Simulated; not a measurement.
# C₅H₆: one molecule under many settings

Aim: run C₅H₆ under a spread of inputs, and see what each costs and gives.

Program: an electronic-structure code, Gaussian basis. Level of theory: the settings change from run to run. These are calculated values, not measurements.

2 further runs of the same task are left out: 2 that didn't finish.

### 1 The molecule

An earlier PBE0-D4 in a triple-zeta def2 set relaxation fixed the geometry.

SMILES `C=C1C=C1C`, 11 atoms, charge 0, spin multiplicity 1.

Atoms are counted from 1 here; the program's logs count them from 0.

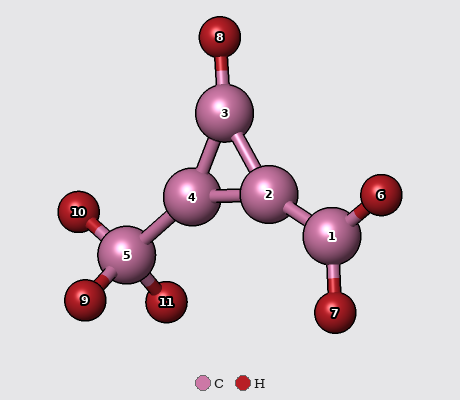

The geometry (carbon pink, hydrogen red); atoms are numbered from 1 in the order of the file.

### 2 PBE/6-31++G**

Set apart from the defaults: D3(BJ) dispersion.

Input file in.yaml:

```yaml
crystal:
  periodic: [false, false, false]
  atoms:
    - {symbol: C, position_ang: [-1.519058, 0.832051, 1.243629]}
    - {symbol: C, position_ang: [-0.599051, 0.009423, 0.756060]}
    - {symbol: C, position_ang: [0.170544, -1.195463, 0.772499]}
    - {symbol: C, position_ang: [0.397121, -0.348037, -0.209739]}
    - {symbol: C, position_ang: [1.120628, 0.021048, -1.429909]}
    - {symbol: H, position_ang: [-2.069002, 0.584037, 2.142197]}
    - {symbol: H, position_ang: [-1.739869, 1.770508, 0.751654]}
    - {symbol: H, position_ang: [0.407441, -2.135749, 1.244654]}
    - {symbol: H, position_ang: [1.634571, 0.975083, -1.282918]}
    - {symbol: H, position_ang: [1.849095, -0.737784, -1.717064]}
    - {symbol: H, position_ang: [0.412780, 0.167783, -2.250563]}
basis:
  gaussian: {orbitals: "6-31++G**"}
hamiltonian: {xc: {name: PBE}, dispersion: d3bj}
output: {forces: true}
```

Run with:

```bash
$ dft run in.yaml --threads 2 --pin off --events-out ev --progress --plain --max-ram 4352MiB
```

Output:

```text
Functional definition: PBE
  name "PBE"
  cite "Perdew, Burke & Ernzerhof, Phys. Rev. Lett. 77, 3865 (1996) doi:10.1103/PhysRevLett.77.3865"
  parent pbe
  parameter kappa = 0.804
  parameter beta = 0.06672455060314922
  exchange = pbe_x(kappa = kappa, mu = beta*pi^2/3)
  correlation = pbe_c(beta = beta)
1326 factors; their error is unknown
mean field evaluation 1: about -5256.8021 eV, gradient 7.8e1 eV
mean field evaluation 2: about -5206.0649 eV, gradient 1.3e2 eV
mean field evaluation 4: about -5272.7599 eV, gradient 1.2e1 eV
mean field evaluation 8: about -5273.1413 eV, gradient 2.5e-1 eV
mean field evaluation 16: about -5273.0457 eV, gradient 3.7e-3 eV
mean field -5273.04573114 eV, -193.7808564205 hartree, gradient 1.9e-5 eV, S^2 0.000000; 0 other end points of the search recorded, 0 dependent functions left out
the calculation of the forces begins
reference -5273.04581822 eV, -193.7808596208 hartree; 18, 18 occupied and 113, 113 virtual orbitals, 1326 factors
Total energy: -5273.25116568 eV, -193.7884060007 hartree
Atom 0 at    -1.519058     0.832051     1.243629 Å, force    -0.449179     0.397358     0.239909 eV/Å
Atom 1 at    -0.599051     0.009423     0.756060 Å, force    -0.045441     0.038059     0.026179 eV/Å
Atom 2 at     0.170544    -1.195463     0.772499 Å, force     0.064392    -0.900960     0.660662 eV/Å
Atom 3 at     0.397121    -0.348037    -0.209739 Å, force     0.438328     0.431193    -0.910316 eV/Å
Atom 4 at     1.120628     0.021048    -1.429909 Å, force     0.001886    -0.027588     0.022514 eV/Å
Atom 5 at    -2.069002     0.584037     2.142197 Å, force    -0.200165    -0.059972     0.303040 eV/Å
Atom 6 at    -1.739869     1.770508     0.751654 Å, force    -0.094452     0.324828    -0.146989 eV/Å
Atom 7 at     0.407441    -2.135749     1.244654 Å, force     0.086029    -0.338226     0.169116 eV/Å
Atom 8 at     1.634571     0.975083    -1.282918 Å, force     0.164336     0.308870     0.021112 eV/Å
Atom 9 at     1.849095    -0.737784    -1.717064 Å, force     0.242794    -0.236720    -0.110292 eV/Å
Atom 10 at     0.412780     0.167783    -2.250563 Å, force    -0.208528     0.063157    -0.274935 eV/Å
Dipole moment:     0.384275    -0.216740    -0.309034 e Å
```

Wall time 4.6 s (2 threads of Arm Neoverse V1, shared host).

Largest force 1.119 eV/Å, dipole 2.59 D.

### 3 wB97/def2-TZVP

Options: high accuracy, the search for lower states set to full.

in.yaml: that of step 2 with these lines changed.

```diff
@@ -15,4 +15,5 @@
 basis:
-  gaussian: {orbitals: "6-31++G**"}
-hamiltonian: {xc: {name: PBE}, dispersion: d3bj}
-output: {forces: true}
+  gaussian: {orbitals: def2-TZVP}
+hamiltonian: {xc: {name: wB97}}
+accuracy: high
+scf: {lower_state_search: full}
```

Launched as before.

Output:

```text
Functional definition: wB97
  name "wB97"
  cite "Chai & Head-Gordon, J. Chem. Phys. 128, 084106 (2008) doi:10.1063/1.2834918"
  cite "Becke, J. Chem. Phys. 107, 8554 (1997) doi:10.1063/1.475007"
  parameter omega = 0.4/bohr
  parameter cx1 = 1.13116
  parameter cx2 = -2.74915
  parameter cx3 = 12.0900
  parameter cx4 = -5.71642
  parameter css1 = -2.55352
  parameter css2 = 11.8926
  parameter css3 = -26.9452
  parameter css4 = 17.0927
  parameter cos1 = 3.99051
  parameter cos2 = -17.0066
  parameter cos3 = 1.07292
  parameter cos4 = 8.88211
  # The coefficients of nought are those of the uniform gas.
  exchange = spin_sum(e_x_unif_sr(omega)*poly(b97_u_x, 1, cx1, cx2, cx3, cx4)) + exact_x_lr(omega)
  correlation = spin_sum(e_c_pw_same_spin*poly(b97_u_same, 1, css1, css2, css3, css4))
      + integral(e_c_pw_opposite_spin*poly(b97_u_opposite, 1, cos1, cos2, cos3, cos4))
3479 factors; integrals over basis functions are off by at most 4.7e-9 eV
670 factors; integrals over basis functions are off by at most 3.2e-9 eV
mean field evaluation 1: about -5276.6430 eV, gradient 4.0e1 eV
mean field evaluation 2: about -5276.6460 eV, gradient 4.0e1 eV
mean field evaluation 4: about -5280.5488 eV, gradient 3.2e0 eV
mean field evaluation 8: about -5280.5795 eV, gradient 2.5e-1 eV
mean field evaluation 16: about -5280.5798 eV, gradient 2.0e-4 eV
mean field -5280.57982936 eV, -194.0577294235 hartree, gradient 3.6e-8 eV, S^2 0.000000; 0 other end points of the search recorded, 0 dependent functions left out
reference -5280.57982825 eV, -194.0577293826 hartree; 18, 18 occupied and 173, 173 virtual orbitals, 3479 factors
Total energy: -5280.57982825 eV, -194.0577293826 hartree
```

It took 33 s on 2 threads of Arm Neoverse V1, shared host; peak memory 1.2 GiB.

### 4 B97/def2-SVP

Options: atoms shaken by 0.08 Å, a point charge of -1.00 e beside it.

Input file in.yaml:

```yaml
crystal:
  periodic: [false, false, false]
  atoms:
    - {symbol: C, position_ang: [-1.462084, 0.900678, 1.143099]}
    - {symbol: C, position_ang: [-0.656676, 0.043717, 0.809850]}
    - {symbol: C, position_ang: [0.162584, -1.216073, 0.692339]}
    - {symbol: C, position_ang: [0.408350, -0.338177, -0.089854]}
    - {symbol: C, position_ang: [1.050935, -0.070771, -1.504185]}
    - {symbol: H, position_ang: [-1.949458, 0.601096, 2.063539]}
    - {symbol: H, position_ang: [-1.760543, 1.744413, 0.769115]}
    - {symbol: H, position_ang: [0.385158, -2.099684, 1.180846]}
    - {symbol: H, position_ang: [1.678212, 1.097502, -1.264183]}
    - {symbol: H, position_ang: [1.816163, -0.672989, -1.785821]}
    - {symbol: H, position_ang: [0.419014, 0.266110, -2.249885]}
basis:
  gaussian: {orbitals: def2-SVP, point_charges: [{charge: -1.00, position_ang: [5.778, -0.188, 0.358]}]}
hamiltonian: {xc: {name: B97}}
output: {forces: true}
```

Same command.

Output:

```text
Functional definition: B97
  name "B97"
  cite "Becke, J. Chem. Phys. 107, 8554 (1997) doi:10.1063/1.475007"
  parameter cx = 0.1943
  parameter cx0 = 0.8094
  parameter cx1 = 0.5073
  parameter cx2 = 0.7481
  parameter css0 = 0.1737
  parameter css1 = 2.3487
  parameter css2 = -2.4868
  parameter cos0 = 0.9454
  parameter cos1 = 0.7471
  parameter cos2 = -4.5961
  exchange = spin_sum(e_x_unif_s*poly(b97_u_x, cx0, cx1, cx2)) + cx*exact_x
  correlation = spin_sum(e_c_pw_same_spin*poly(b97_u_same, css0, css1, css2))
      + integral(e_c_pw_opposite_spin*poly(b97_u_opposite, cos0, cos1, cos2))
1034 factors; integrals over basis functions are off by at most 1.2e-3 eV
mean field evaluation 1: about -5262.4006 eV, gradient 5.6e1 eV
mean field evaluation 2: about -5262.0616 eV, gradient 5.7e1 eV
mean field evaluation 4: about -5270.9159 eV, gradient 3.2e0 eV
mean field evaluation 8: about -5271.1888 eV, gradient 3.4e-1 eV
mean field evaluation 16: about -5271.1891 eV, gradient 1.4e-4 eV
mean field -5271.18911178 eV, -193.7126269175 hartree, gradient 1.6e-5 eV, S^2 0.000000; 0 other end points of the search recorded, 0 dependent functions left out
the calculation of the forces begins
reference -5271.18913383 eV, -193.7126277281 hartree; 18, 18 occupied and 82, 82 virtual orbitals, 1034 factors
Total energy: -5271.18913383 eV, -193.7126277281 hartree
Atom 0 at    -1.462084     0.900678     1.143099 Å, force    -4.589751    -0.204839     6.160113 eV/Å
Atom 1 at    -0.656676     0.043717     0.809850 Å, force     7.635396    -6.314727    -4.095076 eV/Å
Atom 2 at     0.162584    -1.216073     0.692339 Å, force    -3.231095    -4.334032     7.718982 eV/Å
Atom 3 at     0.408350    -0.338177    -0.089854 Å, force     2.233403     6.918731   -11.003546 eV/Å
Atom 4 at     1.050935    -0.070771    -1.504185 Å, force     0.893275     5.994560     6.002114 eV/Å
Atom 5 at    -1.949458     0.601096     2.063539 Å, force    -0.991016     0.382334     0.649616 eV/Å
Atom 6 at    -1.760543     1.744413     0.769115 Å, force    -1.273759     5.375680    -2.772358 eV/Å
Atom 7 at     0.385158    -2.099684     1.180846 Å, force     0.472962    -2.190306     0.791998 eV/Å
Atom 8 at     1.678212     1.097502    -1.264183 Å, force    -1.520430    -3.347410    -0.760635 eV/Å
Atom 9 at     1.816163    -0.672989    -1.785821 Å, force     2.482790    -2.534042    -0.917562 eV/Å
Atom 10 at     0.419014     0.266110    -2.249885 Å, force    -2.070181     0.269522    -1.742876 eV/Å
Dipole moment:     0.442412    -0.208471    -0.262500 e Å
```

It took 4.6 s on 2 threads of Arm Neoverse V1, shared host.

Largest force 13.188 eV/Å, dipole 2.67 D.

### 5 RPBE/aug-cc-pVDZ

Options: unrestricted orbitals, atoms shaken by 0.15 Å, D3(BJ) with three-body dispersion.

Input file in.yaml:

```yaml
crystal:
  periodic: [false, false, false]
  atoms:
    - {symbol: C, position_ang: [-1.690684, 0.860864, 1.443674]}
    - {symbol: C, position_ang: [-0.244145, 0.045127, 0.800709]}
    - {symbol: C, position_ang: [0.016228, -1.313577, 0.734631]}
    - {symbol: C, position_ang: [0.243592, -0.438663, -0.045906]}
    - {symbol: C, position_ang: [1.260518, -0.322402, -1.324689]}
    - {symbol: H, position_ang: [-1.926555, 0.626885, 2.175952]}
    - {symbol: H, position_ang: [-1.878482, 1.763453, 0.990894]}
    - {symbol: H, position_ang: [0.438142, -2.398563, 1.265553]}
    - {symbol: H, position_ang: [1.791444, 1.015292, -1.046244]}
    - {symbol: H, position_ang: [1.825359, -0.645704, -1.876467]}
    - {symbol: H, position_ang: [0.537955, 0.111098, -2.523093]}
basis:
  gaussian: {orbitals: aug-cc-pVDZ}
magnetization: {spin_polarized: true, initial_magnetization: 0}
hamiltonian: {xc: {name: RPBE}, dispersion: d3bjatm}
```

Launched as before.

Output:

```text
Functional definition: RPBE
  name "RPBE"
  cite "Hammer, Hansen & Nørskov, Phys. Rev. B 59, 7413 (1999) doi:10.1103/PhysRevB.59.7413"
  cite "Perdew, Burke & Ernzerhof, Phys. Rev. Lett. 77, 3865 (1996) doi:10.1103/PhysRevLett.77.3865"
  parameter kappa = 0.804
  parameter beta = 0.06672455060314922
  exchange = rpbe_x(kappa = kappa, mu = beta*pi^2/3)
  correlation = pbe_c(beta = beta)
1530 factors; their error is unknown
mean field evaluation 1: about -5244.0911 eV, gradient 6.0e1 eV
mean field evaluation 2: about -5183.8667 eV, gradient 1.0e2 eV
mean field evaluation 4: about -5249.0898 eV, gradient 4.5e1 eV
mean field evaluation 8: about -5264.9037 eV, gradient 7.6e-1 eV
mean field evaluation 16: about -5264.8423 eV, gradient 7.5e-3 eV
mean field evaluation 32: about -5264.8482 eV, gradient 8.2e-6 eV
mean field -5264.84820696 eV, -193.4796029636 hartree, gradient 1.8e-5 eV, S^2 0.142876; 5 other end points of the search recorded, 0 dependent functions left out
reference -5264.84833007 eV, -193.4796074877 hartree; 18, 18 occupied and 151, 151 virtual orbitals, 1530 factors
Total energy: -5265.94829420 eV, -193.5200304238 hartree
```

Wall time 17 s (2 threads of Arm Neoverse V1, shared host); peak memory 0.48 GiB.

⟨S²⟩ 0.143. The spin excess of 0.14 shows a contaminated determinant.

[end of part 1 of 2]
